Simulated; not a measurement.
# ZrCu (Pm-3m): a soft mode frozen in, part 2 of 3

Which phase does ZrCu (Pm-3m) fall into along its unstable mode, and how much energy does it gain?

DFT PBEsol, scalar-relativistic, plane waves, PAW; PAW set soft_1.

So far, highest frequency on the path or at a solved wavevector (cm⁻¹): step 2 (response at finite wavevector) 203. Also lowest frequency on the path (cm⁻¹): step 2 -61.8.

### 5. Energy along the mode, all amplitudes (two of the runs are shown above)

An imaginary frequency means negative curvature, so the energy should fall and then rise again as anharmonic terms take over.

This step gave:

```yaml
depth_at_the_lowest_point_sampled: 3.598 meV/atom
largest_atomic_shift_at_that_point: 0.22 Å
```

Energy from the parent against largest atomic shift:

| largest atomic shift (Å) | energy from the parent (meV/atom) |
| --- | --- |
| 0.000 | 0 |
| 0.040 | -0.415 |
| 0.080 | -1.52 |
| 0.140 | -3.57 |
| 0.220 | -3.60 |
| 0.320 | 9.93 |

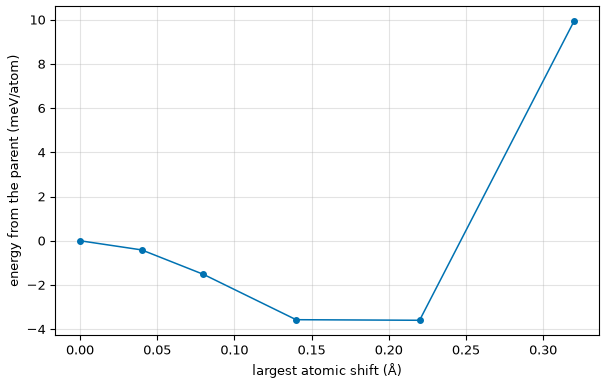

Energy from the parent, plotted against largest atomic shift.

Displacement at unit largest shift by atom:

| atom | x (Å) | y (Å) | z (Å) | size |
| --- | --- | --- | --- | --- |
| Zr1 | 0.00 | 0.36 | 0.00 | 0.36 |
| Zr2 | 0.00 | -0.36 | 0.00 | 0.36 |
| Cu3 | 0.00 | 0.00 | 1.00 | 1.00 |
| Cu4 | 0.00 | 0.00 | -1.00 | 1.00 |

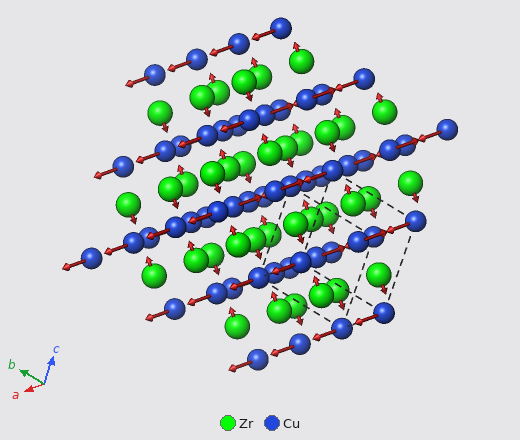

Displacement at unit largest shift as arrows, the longest 1 Å. 3×2×2 cells are drawn. Some periodic images of atoms are drawn too.

The lowest of the steps tried is at 0.22 Å, 3.60 meV/atom below the parent; the bottom of the well need not coincide with a step.

### 6. Relaxation from the frozen mode

Starting from the lowest point found, all atoms and the cell are let go, so that strain and other modes of the same symmetry can join in.

The input, input.yaml:

```yaml
crystal:
  lattice:
    - [-3.2250666623, 0.0, 0.0]
    - [0.0, -3.2250666623, -3.2250666623]
    - [0.0, -3.2250666623, 3.2250666623]
  atoms:
    - { symbol: Zr, position: [0.5, -0.0123136497, 0.4876863503] }
    - { symbol: Zr, position: [0.5, 0.5123136497, 0.0123136497] }
    - { symbol: Cu, position: [0.0, 0.4658921779, 0.5341078221] }
    - { symbol: Cu, position: [0.0, 0.0341078221, -0.0341078221] }
kpoints:
  mp_grid: { grid: [14, 10, 10] }
hamiltonian:
  xc: pbesol
  pseudopotentials: { kind: paw, paw: { folder: soft_1 }, xc_functional: pbe }
scf:
  occupations: { method: methfessel_paxton, width: 0.2 }
output:
  forces: true
  stress: true
  eigenvalues: true
relax:
  adjacent_minimum: "off"
  f_tol: 0.002
  max_steps: 120
  cell: { stress_tol: 0.03 }
```

Command:

```bash
> dft run input.yaml --threads 4 --pin off --max-ram 10240MiB --backend cpu --events-out ev --progress --plain --runs-dir out
```

Numbers of over 12 decimals in the logs are rounded to 6 here.

Output:

```text
[...]
Crystal: 4 atoms, lattice volume = 67.088 Å³
Basis set: ecut = 420 eV, 1347 PW (Γ), exchange–correlation on 48×64×64 points (8 copies of the dense FFT grid, shifted against one another)
Bands: 38, of which v1, the nominal top of the filled ones, is band 31 counted from 1 (30 counted from 0)
Symmetry: 8 space group operations
[...]
k-points: 248 of 1400
[...]
SCF iter   1: F=—  HF=-21459.599676 eV  |F-HF|=—  |Δ(HF+E_count)|=         —  Δρ=9.43e-1  dr2=4.92e2  ethr=3.10e-3  ⟨swp⟩=4.9  Hψ=29811  notcnv=0
[...]
SCF iter  12: F=-21435.345317 eV  HF=-21435.345317 eV  |F-HF|=6.88e-10  |Δ(HF+E_count)|=   1.56e-8  S|Δr|=    0.00e0  Δρ=7.15e-7  dr2=2.43e-10  ethr=1.61e-10  ⟨swp⟩=8.2  Hψ=32054  notcnv=0
SCF 1 converged in 12 iterations: F = -21435.345317 eV  dr2 = 2.43e-10
[...]
relax step   1: F+E_penalty+E_count = -21435.34531652 eV  Δ(F+E_penalty+E_count) = +0.000e0 eV  max|allowed force component| = 1.150e-1 eV/Å  Δτ_max = 0.0000 Å  P = -0.074 GPa  Ω = 67.088 Å³  (12 SCF iters, dr2 threshold 1.00e-7 eV, accepted)
Crystal: 4 atoms, lattice volume = 66.620 Å³
Basis set: ecut = 420 eV, 1291 PW (Γ), exchange–correlation on 48×64×64 points (8 copies of the dense FFT grid, shifted against one another)
[...]
iter 1 solved again at ethr=2.62e-5 eV; its pass at ethr=3.10e-3 eV (dr2=1.62e-2 eV) is discarded
[...]
SCF iter   7: F=-21435.352796 eV  HF=-21435.352796 eV  |F-HF|=4.52e-8  |Δ(HF+E_count)|=   5.37e-8  S|Δr|=    0.00e0  Δρ=5.25e-6  dr2=2.04e-8  ethr=6.45e-10  ⟨swp⟩=4.1  Hψ=30113  notcnv=0
SCF 2 converged in 7 iterations: F = -21435.352796 eV  dr2 = 2.04e-8
relax step   2: F+E_penalty+E_count = -21435.35279626 eV  Δ(F+E_penalty+E_count) = -7.480e-3 eV  max|allowed force component| = 1.682e-2 eV/Å  Δτ_max = 0.0185 Å  P = +0.663 GPa  Ω = 66.620 Å³  energy of the carried Pulay correction = +1.031e-4 eV  (7 SCF iters, dr2 threshold 4.00e-7 eV, accepted)
Crystal: 4 atoms, lattice volume = 66.933 Å³
Basis set: ecut = 420 eV, 1327 PW (Γ), exchange–correlation on 48×64×64 points (8 copies of the dense FFT grid, shifted against one another)
[...]
SCF iter   7: F=-21435.357083 eV  HF=-21435.357083 eV  |F-HF|=1.38e-8  |Δ(HF+E_count)|=   2.53e-8  S|Δr|=    0.00e0  Δρ=4.04e-6  dr2=1.32e-8  ethr=2.70e-10  ⟨swp⟩=3.6  Hψ=26709  notcnv=0
SCF 3 converged in 7 iterations: F = -21435.357083 eV  dr2 = 1.32e-8
relax step   3: F+E_penalty+E_count = -21435.35708303 eV  Δ(F+E_penalty+E_count) = -4.287e-3 eV  max|allowed force component| = 3.411e-2 eV/Å  Δτ_max = 0.0026 Å  P = -0.035 GPa  Ω = 66.933 Å³  energy of the carried Pulay correction = +3.401e-5 eV  (7 SCF iters, dr2 threshold 4.00e-7 eV, accepted)
[... from here on, the SCF cycles and remarks between the steps are left out ...]
relax step   4: F+E_penalty+E_count = -21435.36255887 eV  Δ(F+E_penalty+E_count) = -5.476e-3 eV  max|allowed force component| = 1.352e-1 eV/Å  Δτ_max = 0.0400 Å  P = -0.655 GPa  Ω = 66.968 Å³  energy of the carried Pulay correction = +2.632e-5 eV  (7 SCF iters, dr2 threshold 3.26e-7 eV, accepted)
relax step   5: F+E_penalty+E_count = -21435.36485227 eV  Δ(F+E_penalty+E_count) = -2.293e-3 eV  max|allowed force component| = 7.588e-2 eV/Å  Δτ_max = 0.0539 Å  P = -0.336 GPa  Ω = 66.398 Å³  energy of the carried Pulay correction = +1.522e-4 eV  (9 SCF iters, dr2 threshold 4.00e-7 eV, accepted)
relax step   6: F+E_penalty+E_count = -21435.37087391 eV  Δ(F+E_penalty+E_count) = -6.022e-3 eV  max|allowed force component| = 3.617e-2 eV/Å  Δτ_max = 0.0249 Å  P = -0.150 GPa  Ω = 66.570 Å³  energy of the carried Pulay correction = +1.141e-4 eV  (7 SCF iters, dr2 threshold 4.00e-7 eV, accepted)
relax step   7: F+E_penalty+E_count = -21435.37116401 eV  Δ(F+E_penalty+E_count) = -2.901e-4 eV  max|allowed force component| = 4.319e-3 eV/Å  Δτ_max = 0.0057 Å  P = -0.018 GPa  Ω = 66.457 Å³  energy of the carried Pulay correction = +1.391e-4 eV  (7 SCF iters, dr2 threshold 9.09e-8 eV, accepted)
relax step   8: F+E_penalty+E_count = -21435.37116895 eV  Δ(F+E_penalty+E_count) = -4.940e-6 eV  max|allowed force component| = 7.045e-4 eV/Å  Δτ_max = 0.0007 Å  P = -0.006 GPa  Ω = 66.457 Å³  energy of the carried Pulay correction = +1.392e-4 eV  (6 SCF iters, dr2 threshold 2.98e-9 eV, accepted)
relax step   9: F+E_penalty+E_count = -21435.37156812 eV  Δ(F+E_penalty+E_count) = -3.992e-4 eV  max|allowed force component| = 7.584e-4 eV/Å  Δτ_max = 0.0000 Å  P = +0.011 GPa  Ω = 66.457 Å³  stress off target by 4.75e-2 GPa  SCF on the basis re-selected at this cell (its energy is not comparable with the rows above)  (8 SCF iters)
relax step  10: F+E_penalty+E_count = -21435.37158417 eV  Δ(F+E_penalty+E_count) = -1.605e-5 eV  max|allowed force component| = 5.152e-4 eV/Å  Δτ_max = 0.0012 Å  P = +0.003 GPa  Ω = 66.452 Å³  energy of the carried Pulay correction = -2.738e-7 eV  (7 SCF iters, dr2 threshold 5.65e-9 eV, accepted)
[...]
SCF iter   5: F=-21435.371584 eV  HF=-21435.371584 eV  |F-HF|=3.64e-12  |Δ(HF+E_count)|=  3.64e-12  S|Δr|=    0.00e0  Δρ=1.56e-7  dr2=1.11e-11  ethr=1.00e-12  ⟨swp⟩=4.7  Hψ=34726  notcnv=0
SCF 11 converged in 5 iterations: F = -21435.371584 eV  dr2 = 1.11e-11
relax step  11: F+E_penalty+E_count = -21435.37158375 eV  Δ(F+E_penalty+E_count) = +4.209e-7 eV  max|allowed force component| = 5.236e-4 eV/Å  Δτ_max = 0.0000 Å  P = +0.003 GPa  Ω = 66.452 Å³  stress off target by 5.01e-3 GPa  SCF on the basis re-selected at this cell (its energy is not comparable with the rows above)  (5 SCF iters)
basis re-selected at this cell: Δ(F+E_penalty+E_count) = +4.209e-7 eV, ΔP = +0.000 GPa vs the last step (what re-selecting the basis moved, of the pressure what is left beyond the Pulay correction that the steps carried, after the strain that the cell walked since its last selection, with what the two solves' SCF thresholds leave and, on support functions, any second-order correction that the steps lacked; it is no m [...]
SCF converged after 5 iterations
[...]
Free energy (F): -21435.371584 eV
[...]
Internal energy: -21435.374766 eV  (E = F + TS)
E sigma→0 (E₀):  -21435.372379 eV
Entropy (-TS):   0.003182 eV (0.795 meV/atom)
Fermi energy:    15.560565 eV
[...]
--- Forces (eV/Å), atoms counted from 1 ---
  atom   1  Zr    -0.00000000    -0.00014610    -0.00000000
  atom   2  Zr     0.00000000     0.00014610     0.00000000
  atom   3  Cu     0.00000000     0.00000000     0.00052358
  atom   4  Cu    -0.00000000    -0.00000000    -0.00052358
  max |Σ_I F_I| component: 2.71e-20 eV/Å
--- Stress (GPa, compression-positive) ---
        0.002877       0.000000      -0.000000
        0.000000       0.005009      -0.000000
       -0.000000      -0.000000       0.000707
  P = ⅓ Tr σ = 0.0029 GPa (0.029 kbar)
--- Band table (eV; the first three rows and the last of 248) ---
  k-point 0: bands = [... 27 lower, 13.1666, 15.0117, 15.2570, 15.3150, 15.8806, 15.9181, 19.0440, 19.0566, ... 3 higher]
  k-point 1: bands = [... 27 lower, 13.1288, 14.9625, 15.0176, 15.3940, 15.8873, 15.9158, 18.8793, 19.0052, ... 3 higher]
  k-point 2: bands = [... 27 lower, 13.0098, 14.5585, 15.0081, 15.3887, 15.8523, 15.8893, 18.2138, 18.8943, ... 3 higher]
  k-point 247: bands = [... 27 lower, 13.7678, 15.5859, 16.1729, 16.1933, 16.6158, 16.8654, 16.9328, 17.7837, ... 3 higher]
--- Relaxed structure (9 steps of the walk, 9 accepted, 2 SCFs on fresh bases) ---
  F+E_penalty+E_count = -21435.37158375 eV   max|allowed force component| = 5.236e-4 eV/Å   (the final SCF, on the basis selected at the relaxed cell)
  cell:  # Å, volume = 66.4522 Å³
    - [-2.976263, 0.0, 0.0]
    - [0.0, -3.436373, -3.248689]
    - [0.0, -3.436373, 3.248689]
  atoms:
    - { symbol: Zr, position: [0.500000, -0.022769, 0.477231] }
    - { symbol: Zr, position: [0.500000, 0.522769, 0.022769] }
    - { symbol: Cu, position: [0, 0.457324, 0.542676] }
    - { symbol: Cu, position: [0, 0.042676, -0.042676] }
```

The job ended after 1.7 min (4 threads of Arm Neoverse V1, shared host; peak memory 0.8 GiB; 6.7 min of CPU time).

Step by step:

| step | energy less that of the first step (eV) | largest force component (eV/Å) | pressure (GPa) | volume (Å³) |
| --- | --- | --- | --- | --- |
| 1 | 0.0000 | 0.1150 | -0.07 | 67.09 |
| 2 | -0.0075 | 0.0168 | 0.66 | 66.62 |
| 3 | -0.0118 | 0.0341 | -0.04 | 66.93 |
| 4 | -0.0172 | 0.1352 | -0.65 | 66.97 |
| 5 | -0.0195 | 0.0759 | -0.34 | 66.40 |
| 6 | -0.0256 | 0.0362 | -0.15 | 66.57 |
| 7 | -0.0258 | 0.0043 | -0.02 | 66.46 |
| 8 | -0.0259 | 0.0007 | -0.01 | 66.46 |
| 9* | -0.0263 | 0.0008 | 0.01 | 66.46 |
| 10 | -0.0263 | 0.0005 | 0.00 | 66.45 |
| 11* | -0.0263 | 0.0005 | 0.00 | 66.45 |

Relaxation steps marked * repeat the geometry before them on a plane-wave basis chosen anew for their cell, so energy and pressure can jump there.

Forces are held to the 8 operations that the run works with; a distortion that breaks them can't arise in this run.

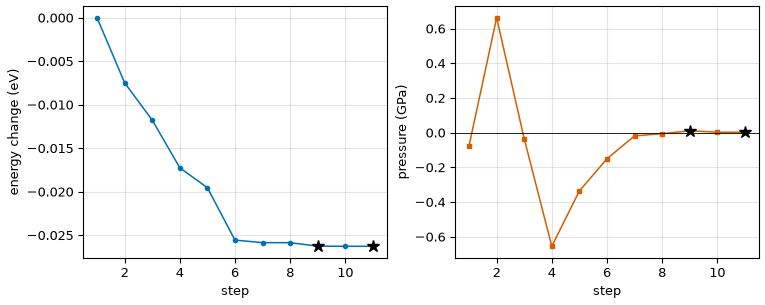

Energy and pressure along the relaxation. Stars mark steps on a basis chosen anew.

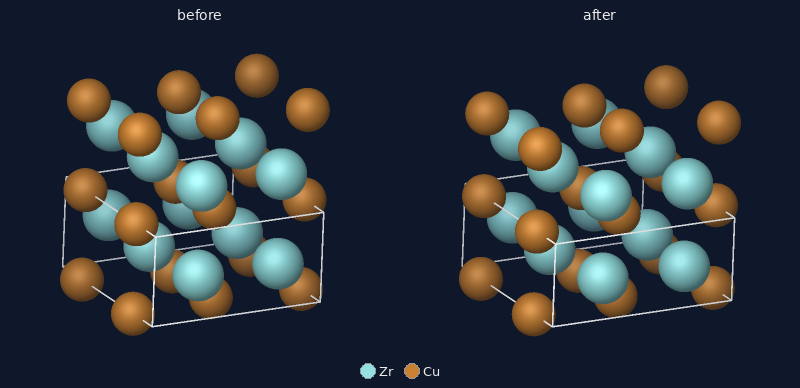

Before and after, at one scale.

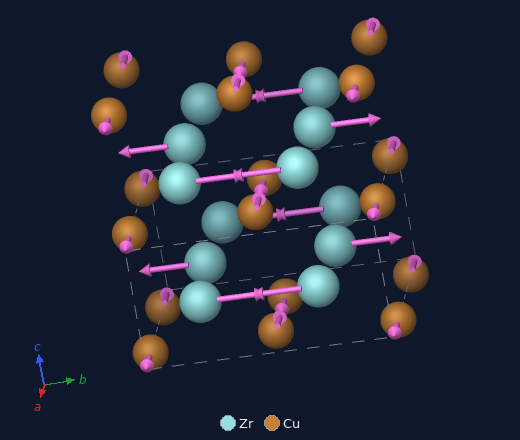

Displacements in the relaxation, exaggerated, measured against the changing cell; the longest in the cell stands for 0.07 Å. 1×1×2 conventional cells are drawn. Some periodic images of atoms are drawn too.

| conventional cell, symmetrised | before | after | change |
| --- | --- | --- | --- |
| a (Å) | 6.450 | 6.497 | +0.7 % |
| b (Å) | 6.450 | 6.873 | +6.6 % |
| c (Å) | 3.225 | 2.976 | -7.7 % |
| volume (Å³/atom) | 16.77 | 16.61 | -0.9 % |

The atoms that moved most (Å, as changes of fractional coordinates times the final cell):

| atom | dx | dy | dz | length |
| --- | --- | --- | --- | --- |
| Zr2 | 0.000 | -0.072 | 0.000 | 0.072 |
| Zr1 | 0.000 | 0.072 | 0.000 | 0.072 |
| Cu4 | 0.000 | 0.000 | -0.056 | 0.056 |
| Cu3 | 0.000 | 0.000 | 0.056 | 0.056 |

Numbers from this step:

- pressure: 0.002864 GPa
- volume per atom: 16.61 Å³

The distorted start has space group Cmmm; the relaxation ends in Cmmm.

### 7. The new phase in its own primitive cell

The relaxed structure is symmetrised, reduced to its primitive cell and relaxed tightly, as its phonons need.

input.yaml, the sections that differ from step 6:

```yaml
crystal:
  lattice:
    - [3.2486887196, -3.4363728265, 0.0]
    - [3.2486887196, 3.4363728265, 0.0]
    - [0.0, 0.0, 2.9762625821]
  atoms:
    - { symbol: Zr, position: [0.2727691497, 0.7272308503, 0.5] }
    - { symbol: Zr, position: [0.7272308503, 0.2727691497, 0.5] }
    - { symbol: Cu, position: [0.2073235938, 0.2073235938, 0.0] }
    - { symbol: Cu, position: [0.7926764062, 0.7926764062, 0.0] }
kpoints:
  mp_grid: { grid: [10, 10, 14] }
relax:
  adjacent_minimum: "off"
  f_tol: 0.001
  max_steps: 60
  cell: { stress_tol: 0.01 }
# hamiltonian, scf, output: as in step 6
```

Output:

```text
[...]
Crystal: 4 atoms, lattice volume = 66.452 Å³
Basis set: ecut = 420 eV, 1293 PW (Γ), exchange–correlation on 64×64×40 points (8 copies of the dense FFT grid, shifted against one another)
Bands: 38, of which v1, the nominal top of the filled ones, is band 31 counted from 1 (30 counted from 0)
Symmetry: 8 space group operations
[...]
k-points: 248 of 1400
[...]
--- Relaxed structure (1 steps of the walk, 1 accepted, 1 SCFs on fresh bases) ---
[...]
cell:  # Å, volume = 66.4522 Å³
    - [3.2486887196, -3.4363728265, 0.0]
    - [3.2486887196, 3.4363728265, 0.0]
    - [0.0, 0.0, 2.9762625821]
  atoms:
    - { symbol: Zr, position: [0.272769, 0.727231, 0.5] }
    - { symbol: Zr, position: [0.727231, 0.272769, 0.5] }
    - { symbol: Cu, position: [0.207324, 0.207324, 0.0] }
    - { symbol: Cu, position: [0.7926764062, 0.7926764062, 0.0] }
[key lines of the parts left out:]
SCF converged after 7 iterations
Free energy (F): -21435.371584 eV
Fermi energy:    15.560565 eV
P = ⅓ Tr σ = 0.0029 GPa (0.029 kbar)
```

Wall time 20 s (4 threads); peak memory 0.78 GiB; 78 s of CPU time.

Little changed from the start: no atom moved by 0.005 Å and no cell edge by 0.1 %.

This step gave:

```
pressure : 0.002866 GPa
```

The largest force component left is 0.52 meV/Å and the pressure is 0.003 GPa, within the tolerances set. The cell now holds 16.61 Å³/atom.

[end of part 2 of 3]

[Logs are printed without paths, hosts, clocks, repeated set-up lines and the standing remarks that a program may print on its own settings, such as how far it seeks lower states.]

[Hosts, paths, dates, database ids (printed as entryN), source tags and the programs' standing remarks are cut or masked in the printed files.]
